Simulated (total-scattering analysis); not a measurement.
# Partial pair functions of liquid Ni₅₀Al₅₀

450 atoms of liquid Ni₅₀Al₅₀ at 1890 K were simulated by classical molecular dynamics, 2NN MEAM potential (Wang, Kwon, Kim and Lee, npj Comput. Mater. 9, 60 (2023)). The density is 4.88 g/cm³. All curves are averages over 8.4 ps. How it was made: 450 atoms placed at random at 4.54 g/cm³, melted at 2330 K for 8 ps, cooled at 200 K/ps. Whether it lies above its melting point isn't tested.

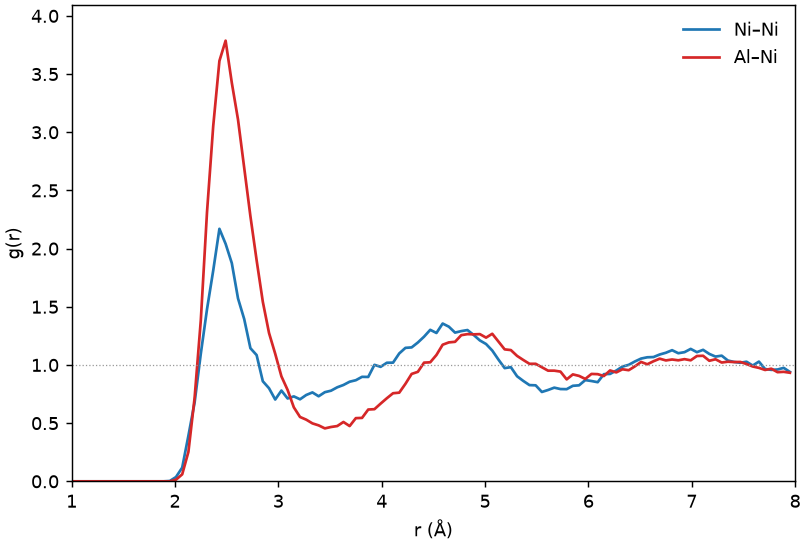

The Ni–Ni curve has its first peak at 2.44 Å and its first minimum at 3.16 Å. Counting up to there gives 3.70 Ni atoms around each Ni. g(r) doesn't fall to zero there (it stays at 0.72), so the count depends somewhat on where the shell is taken to end. Far out g(r) tends to 1, the average density: there is no long-range order. Al–Al is left out. Where g is still large at the end of a shell, the count depends much on where that end is set.

| pair a–b | first peak (Å) | end of the first shell (Å) | g there | b around a | a around b |
| --- | --- | --- | --- | --- | --- |
| Ni–Ni | 2.44 | 3.16 | 0.72 | 3.70 | 3.70 |
| Al–Ni | 2.49 | 3.50 | 0.47 | 6.88 | 6.88 |

Cost of the run (LAMMPS, dynamics of 12677 steps in all, AlNi, 450 atoms): 76 s of wall time on 1 thread of Intel Xeon Platinum 8488C (Sapphire Rapids), shared host.
